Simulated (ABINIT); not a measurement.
# Vibrational spectrum of crystalline Rb

Rb (space group Im3̄m, No. 229), with a = 5.677 Å. Frequencies computed with PBE in ABINIT from force constants that density-functional perturbation theory gave on 4 × 4 × 4 wavevectors (a plane-wave cutoff of 544 eV and 8 × 8 × 8 k-points), at the computed lattice constants. The density of states beside it is slightly smoothed.

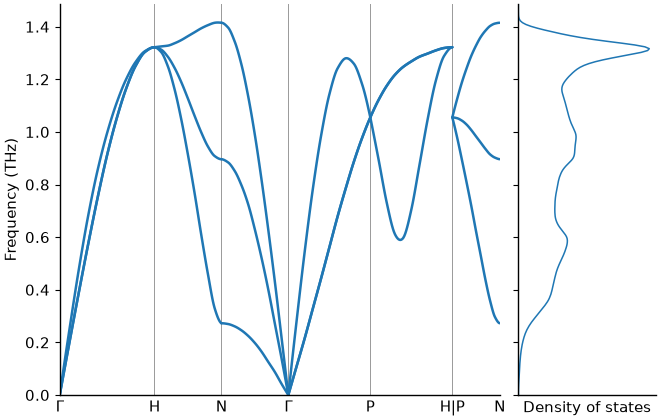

There is one atom in the primitive cell, so all three branches are acoustic. The top of the dispersion is 1.42 THz, reached at N. The density of states peaks near 1.32 THz; half of all modes lie below 0.96 THz. Along Γ–P, for example, the two lowest branches coincide: they are the transverse acoustic pair, which reaches 1.06 THz at P. The slopes of the acoustic branches next to Γ give speeds of sound towards H of 1.1 km/s for the two transverse waves and 1.4 km/s for the longitudinal one.

Wall times in the study that this comes from, which may hold more runs than are used here (ABINIT, PBE, Rb, 1 atom, k-mesh 8×8×8, cutoff 20 Ha), on shared hosts:

| run | q-mesh | hardware | wall time |
| --- | --- | --- | --- |
| single point | – | 4 MPI ranks of Arm Neoverse N1 | 17 s |
| phonons by linear response | 4×4×4 | 4 MPI ranks of Arm Neoverse N1 | 34 min |
| phonon dispersion | 4×4×4 | 1 thread of Arm Neoverse N1 | 0.56 s |

Each time is that of one step. Some steps read the files of earlier runs, which need not all be listed here.
